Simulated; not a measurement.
# O_N-Al_Si (+1) in a 126-atom cell of Si3N4 (P6_3/m), part 2 of 2

Aim: the structure, spin and electronic states of O_N-Al_Si in Si3N4 (P6_3/m) with charge +1. The model is a cell of 126 host atoms with 1 N and 1 Si taken out and 1 O and 1 Al put in.

Plane-wave PAW DFT, PBEsol; relaxation and single points of a defect supercell at fixed charge in a uniform background.

So far: The starting structure; Geometry, PBEsol.

### Step 2. Geometry, PBEsol (continued)

Level of this step: plane-wave PAW DFT, PBEsol; relaxation of all atoms of a defect supercell at fixed charge in a uniform background; PAW set soft_1.

Relaxation path:

```
step  energy less that of the first step (eV)  largest force component (eV/Å)
   1                                   0.0000                          3.5423
   2                                  -3.4007                          2.0801
   3                                  -5.1657                          0.1721
   4                                  -5.1759                          0.0608
   5                                  -5.1766                          0.0573
   6                                  -5.1769                          0.0151
   7                                  -5.1769                          0.0151
```

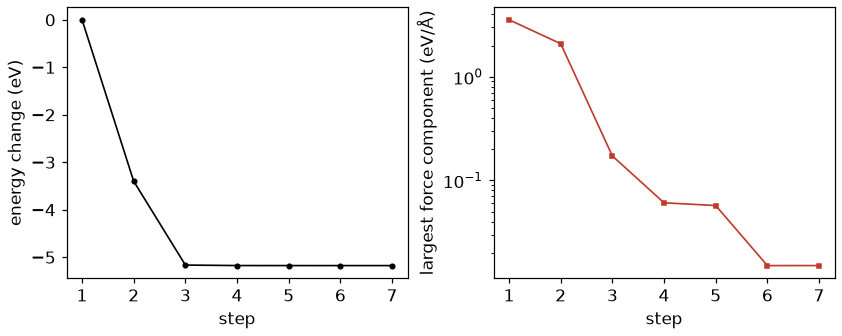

Energy and largest force along the relaxation.

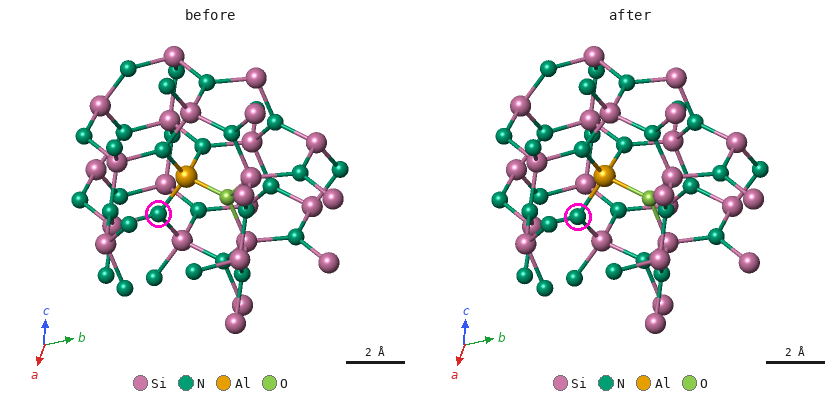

Before and after: the atoms that start within 5 Å of the centre. N74, which moves most, is ringed if it is among them.

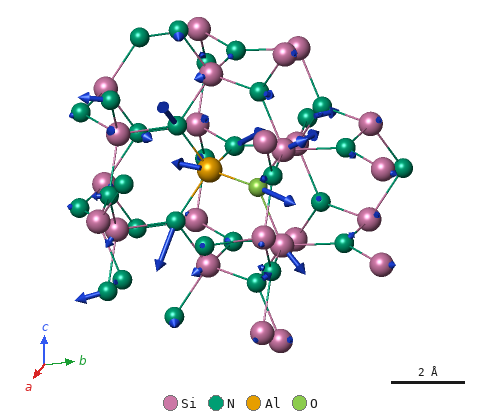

Displacements in the relaxation from the typed sites near the centre, exaggerated, the mean shift taken out; the longest in the cell stands for 0.10 Å.

The atoms that moved most (Å, from the sites as typed, ahead of the random displacement, the mean shift of all atoms taken out):

```
 atom      dx      dy      dz  length
  N74   0.064   0.017  -0.078   0.103
  O83  -0.002   0.100  -0.002   0.100
 N116   0.063   0.016   0.072   0.097
  N62  -0.091  -0.012   0.001   0.092
 Al56   0.021  -0.070  -0.003   0.074
  N67  -0.060   0.017   0.002   0.062
 Si59  -0.008   0.047  -0.039   0.062
Si101  -0.008   0.048   0.034   0.059
```

The largest force component ends at 0.0151 eV/Å, within the tolerance of 0.02 eV/Å. The energy fell by 5.18 eV, counted from the randomly displaced start.

Neighbours of the ideal centre at the end:

```
 atom  distance (Å)
 Al56         0.941
  O83         0.972
  N62         2.218
 N116         2.238
  N74         2.245
Si101         2.392
 Si59         2.397
 Si44         2.977
 N125         3.026
  N41         3.034
```

### Step 3. Single point

Defect states can disperse in a cell of this size, so the energy is taken again at a 2×2×2 shifted mesh, on the relaxed structure. This run also reports how far each state near the gap is spread, and the spin density at the nuclei.

The sampling is now a 2×2×2 shifted mesh.

Contents of qp1_M1.point/input.yaml:

```yaml
crystal:
  checkpoint: "../qp1_M1.relax.run"
  host: checkpoint
total_charge: 1
basis:
  ecutwfc: 420
  xc_grid: 2
hamiltonian:
  xc: pbesol
  pseudopotentials: { kind: paw, paw: { folder: soft_1 }, xc_functional: pbe }
kpoints:
  mp_grid: { grid: [2, 2, 2], shift: [0.5, 0.5, 0.5] }
magnetization:
  spin_polarized: true
  initial_magnetization: 1
  spin_locking: { lock_magnetization: hard }
scf:
  occupations: { method: fermi_dirac, width: 0.01 }
  max_iter: 60
output:
  forces: true
  eigenvalues: true
  charged_corrections:
    epsilon: [4.29, 4.29, 4.37]
    static_epsilon: [8.29, 8.29, 8.25]
    defect_position: [0.515065, 0.383521, 0.583333]
  eigenstates: { localisation: true }
  populations: true
  efg: {}
checkpoint:
  read: "../qp1_M1.relax.run"
  write: "../qp1_M1.point.run"
  compress: false
  write_wavefunctions: false
  write_every: 100000
```

Command:

```bash
$ dft run input.yaml --threads 4 --pin off --max-ram 15073MiB --backend cpu --events-out ev --progress --plain --runs-dir out
```

Numbers of over 12 decimals in the logs are rounded to 6 here.

What it wrote:

```text
[...]
crystal.checkpoint: the structure is that of <dir>, a `relax` run, at its step 7: its result, under pbesol at a charge of 1 e; 126 atoms read, 0 with a starting moment; crystal.structure_sha256 for this input is
[...]
Crystal: 126 atoms, lattice volume = 1318.628 Å³
Basis set: ecut = 420 eV, 25805 PW (Γ), exchange–correlation on 180×180×120 points (8 copies of the dense FFT grid, shifted against one another)
Bands: 414, of which v1, the nominal top of the filled ones, is band 288 counted from 1 (287 counted from 0)
Symmetry: 1 space group operations
[...]
k-points: 4 of 8 (time reversal used)
[...]
Starting moments: Σ|m| = 1 μB on 126 of 126 sites; this step starts from the density that it was given
[...]
SCF iter  14: F=-61057.334827 eV  HF=-61057.334827 eV  |F-HF|=1.48e-8  |Δ(HF+E_count)|=   2.62e-9  Δρ=4.67e-7 (↑2.87e-7 ↓4.67e-7)  dr2=1.96e-8  dr2_m=3.27e-10  M=1.000 μB ∫|m|=1.082 μB  ethr=8.73e-12  ⟨swp⟩=3.0  Hψ=7368  notcnv=0
SCF 1 converged in 14 iterations: F = -61057.334827 eV  dr2 = 1.96e-8
[...]
SCF converged after 14 iterations
Stability checked in part: among states of this total moment the steps that led to this state did not find it unstable. No probe was made; neither looks for a lower state of another moment (fixed_total_moment; see scf.lower_state_search)
Magnetization: 1.0000 μB (288.0000 up, 287.0000 down)
Absolute magnetization: 1.0832 μB (∫|ρ↑−ρ↓|, with the PAW one-centre terms)
[...]
Per-site moments (μB) at R_I (Å): [(-0.00010923, 0.715397), (-0.000145114, 0.718009), (-0.000167941, 0.714531), [... 123 left out ...]
Free energy (F): -61057.334827 eV
[...]
Internal energy: -61057.327912 eV  (E = F + TS)
E sigma→0 (E₀):  -61057.331370 eV
Entropy (-TS):   -0.006915 eV (-0.055 meV/atom)
Fermi energy:    7.945593 (↑ 10.170912, ↓ 7.945593) eV
[...]
--- Forces (eV/Å), atoms counted from 1 ---
  atom   1  Si     0.01942812    -0.00031526    -0.00134857
  atom   2  Si     0.08377669    -0.09204650    -0.00277754
  [... 38 atoms left out ...]
  atom  41  N      0.00024756     0.04516326     0.00178009
  [... 2 atoms left out ...]
  atom  44  Si     0.13719508    -0.11935513     0.00967050
  [... 11 atoms left out ...]
  atom  56  Al    -0.09110098    -0.06082759     0.01209747
  [... 2 atoms left out ...]
  atom  59  Si    -0.01049786    -0.01097921     0.00775734
  [... 2 atoms left out ...]
  atom  62  N     -0.04162326     0.00818741    -0.00289095
  [... 11 atoms left out ...]
  atom  74  N      0.00583598     0.02971171     0.00101148
  [... 8 atoms left out ...]
  atom  83  O      0.00564201     0.02053420     0.00335895
  [... 17 atoms left out ...]
  atom 101  Si    -0.00156899    -0.01786874    -0.00466246
  [... 14 atoms left out ...]
  atom 116  N      0.01667420     0.03081886     0.01754847
  [... 8 atoms left out ...]
  atom 125  N      0.00137062     0.04617293     0.00077545
  [... 1 atom left out ...]
  max |Σ_I F_I| component: 4.14e-6 eV/Å
--- PAW observables at the nuclei: V_zz in 10²¹ V/m², potentials from the cell's mean, atoms counted from 1 ---
  [... 80 lines on atoms farther from the defect left out ...]
  atom  41  N  V_zz =    -5.062655   η = 0.2067   by run symmetry: allowed
            electrostatic potential = -515.323025 V   contact ρ = 1403.680373 e/Å³   contact ρ_s (e/Å³): all electrons +0.002844, valence +0.013254
  [... 4 lines on atoms farther from the defect left out ...]
  atom  44  Si V_zz =    -1.168807   η = 0.1912   by run symmetry: allowed
[...]
atom  56  Al V_zz =    +5.450660   η = 0.1157   by run symmetry: allowed
[...]
atom  59  Si V_zz =    +4.904734   η = 0.2954   by run symmetry: allowed
[...]
atom  62  N  V_zz =    +2.210707   η = 0.6467   by run symmetry: allowed
[...]
atom  74  N  V_zz =    -3.057089   η = 0.7840   by run symmetry: allowed
[...]
atom  83  O  V_zz =    -9.002437   η = 0.6282   by run symmetry: allowed
[...]
atom 101  Si V_zz =    +4.901471   η = 0.2944   by run symmetry: allowed
[...]
atom 116  N  V_zz =    -3.057654   η = 0.7882   by run symmetry: allowed
[...]
atom 125  N  V_zz =    -5.061219   η = 0.2060   by run symmetry: allowed
[...]
F Makov-Payne    = n/a  (the rows are of the electrons' constant alone; dft place-levels tells what screens the charge)
[...]
--- Band table (eV; the first three rows and the last of 8) ---
[...]
[... further k-points left out ...]
--- Löwdin populations: 126 sites ---
  site symbol       q [e]    m [muB]
     0     Si      2.6391    -0.0009
     1     Si      2.6398    -0.0021
  [... 38 atoms left out ...]
    40      N      5.8929     0.0098
  [... 2 atoms left out ...]
    43     Si      2.6413    -0.0024
  [... 11 atoms left out ...]
    55     Al      1.8434    -0.0030
  [... 2 atoms left out ...]
    58     Si      2.5750    -0.0006
  [... 2 atoms left out ...]
    61      N      5.9285     0.1228
  [... 11 atoms left out ...]
    73      N      5.9664     0.0169
  [... 8 atoms left out ...]
    82      O      6.6932     0.0008
  [... 17 atoms left out ...]
   100     Si      2.5748    -0.0006
  [... 14 atoms left out ...]
   115      N      5.9661     0.0171
  [... 8 atoms left out ...]
   124      N      5.8928     0.0099
  [... 1 atom left out ...]
  spilling = 0.013931 (of n_electrons = 575.000000)
```

Run time: 8.5 min. Hardware: 4 threads of Arm Neoverse V2, shared host; peak memory 9.9 GiB.

Reading the cycles: dr2 is the Hartree energy of the density residual (eV), the measure of convergence; HF is the Harris–Foulkes estimate of the energy, which meets the free energy F at convergence.

Under PBEsol at a 2×2×2 shifted mesh the largest force component on this structure is 0.14 eV/Å, so it isn't at rest in these settings.

From eigenstates.tsv, first k-point; energies on the run's zero. The participation number counts the atoms that a state is spread over, of 126; bands count from 0.

```
spin  band  energy (eV)  occupation  participation  largest share on  share
down   282        7.596        1.00           29.4               N23   0.10
down   283        7.614        1.00           58.0              N107   0.04
down   284        7.766        1.00           29.2               N64   0.07
down   285        7.792        1.00           28.4               N62   0.08
down   286        7.841        1.00           56.4               N23   0.05
down   287        7.943        0.56           16.4               N62   0.18
down   288       12.404        0.00           19.7             Si101   0.11
down   289       12.671        0.00          100.1               Si5   0.02
down   290       12.722        0.00          106.9              Si54   0.02
down   291       12.756        0.00           79.9             Si101   0.04
down   292       12.962        0.00           73.9               Si9   0.03
  up   282        7.536        1.00           44.3               N62   0.06
  up   283        7.584        1.00           61.1               N78   0.03
  up   284        7.702        1.00           22.8               N62   0.13
  up   285        7.730        1.00           28.0               N22   0.07
  up   286        7.800        1.00           68.7              N116   0.03
  up   287        7.856        1.00           43.7               N62   0.06
  up   288       12.402        0.00           19.7             Si101   0.11
  up   289       12.668        0.00          100.0               Si5   0.02
  up   290       12.719        0.00          107.2              Si54   0.02
  up   291       12.752        0.00           79.6             Si101   0.04
  up   292       12.960        0.00           74.2               Si9   0.03
```

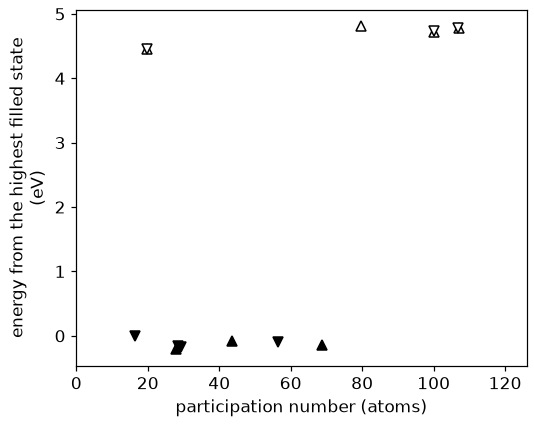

States next to the filling edge at the first k-point: energy against spread. Filled marks are occupied, open marks empty; triangles up and down are the spins.

Löwdin populations of the atoms near the centre, and their excess over far atoms of the same element, which can also hold differences between inequivalent host sites (the log counts sites from 0):

```
 atom  distance from the centre (Å)  electrons  excess
 Al56                          0.94      1.843       -
  O83                          0.97      6.693       -
  N62                          2.22      5.929   0.032
 N116                          2.24      5.966   0.069
  N74                          2.24      5.966   0.070
Si101                          2.39      2.575  -0.063
 Si59                          2.40      2.575  -0.063
 Si44                          2.98      2.641   0.003
```

The largest moments in the atoms' spheres: N62 0.08, N104 0.04, N20 0.04, N65 0.02, N107 0.02, N23 0.02 μB.

Isotropic hyperfine couplings from the contact spin densities (Fermi contact term with core polarisation, no dipolar part), the largest:

```
atom  isotope  distance from the centre (Å)  contact spin density (e/Å³)  A (MHz)
Al56     27Al                          0.94                      -0.0333     -5.8
Si52     29Si                          3.69                      -0.0415      5.5
Si44     29Si                          2.98                      -0.0403      5.3
Si98     29Si                          3.04                      -0.0255      3.4
Si14     29Si                          3.05                      -0.0254      3.3
Si94     29Si                          4.69                      -0.0247      3.3
Si10     29Si                          4.69                      -0.0246      3.2
Si86     29Si                          4.12                      -0.0238      3.1
 Si2     29Si                          4.12                      -0.0237      3.1
Si92     29Si                          3.56                      -0.0217      2.9
```

From the caveats of place-levels on the PBEsol run of this state at a 2×2×2 shifted mesh, each cut to its opening words:

- charge +1 (1 μB): it parts from the run at its places by a charge that spreads by about 3.8 Å along one vector (1.5 Å or more is wide), by its potential at epsilon [4.29, 4.29, [...]
- charge +1 (1 μB): a band-filling correction moves a carrier to the host's band edge, which changes its energy by -0.269 eV
- charge +1 (1 μB): its alignment with the host at atomic sites is doubtful: the mean over the far sites moves by +0.0526 eV from their farther parts to their nearer, more than [...]

### Step 4. Outcome

```
charge                                                                 : +1
total moment                                                           : 1.00 μB, locked in the input
energy gained in the first finished relaxation of this state as set up : 5.18 eV, from the randomly displaced start
largest displacement from the ideal sites                              : 0.10 Å
atoms nearest to the centre                                            : Al 0.94, O 0.97, N 2.22, N 2.24, N 2.24, Si 2.39, Si 2.40 Å
states at the filling edge                                             : filled in part
largest moment in an atom's sphere                                     : 0.08 μB on N62
```

**Reading.** At charge +1 the cell relaxes by 5.18 eV from its start (a figure that depends in part on that start) in its first finished relaxation; after the last one (PBEsol) atoms stand up to 0.10 Å from the ideal sites. place-levels (PBEsol) holds charge +1 at 1 μB, and puts (+1/0) at 0.00 eV (with band filling) above the valence top, with a gap of 4.19 eV. The energy fell by 5.177 eV from the randomly displaced start; against the sites as typed, N74 ends farthest off, by 0.10 Å, once the mean shift is taken out. Against a neutral run at the same places, place-levels reads the difference in charge as wide (3.82 Å where it is widest against the cell, wide from 1.51 Å); the carrier so read can be that of either run. Under PBEsol at a 2×2×2 shifted mesh, some levels at the filling edge are filled in part, under a smearing of 0.01 eV. Under PBEsol at a 2×2×2 shifted mesh, the place-levels run that reads this state adds a band-filling term of -0.27 eV, which it does where it finds carriers beyond a band edge of the host. Under PBEsol the spin or a carrier reads as spread out; as far as it is, those hyperfine couplings shrink as the cell grows and aren't those of a centre alone. Limits: the images are only 8.7 Å apart; PBEsol makes the gap too small and tends to spread out bound carriers; force components of up to 0.14 eV/Å remain in a run at the final settings.

[Logs are printed without paths, hosts, clocks, repeated set-up lines and the standing remarks that a program may print on its own settings, such as how far it seeks lower states.]

[Hosts, paths, dates, database ids (printed as entryN), source tags and the programs' standing remarks are cut or masked in the printed files.]

[A defect's name tells the site on which it was built; relaxed atoms can leave that site.]

[For some hosts the program warned that the k-mesh of the response run may be too coarse for force constants and the static dielectric constant; such warnings are not shown here.]
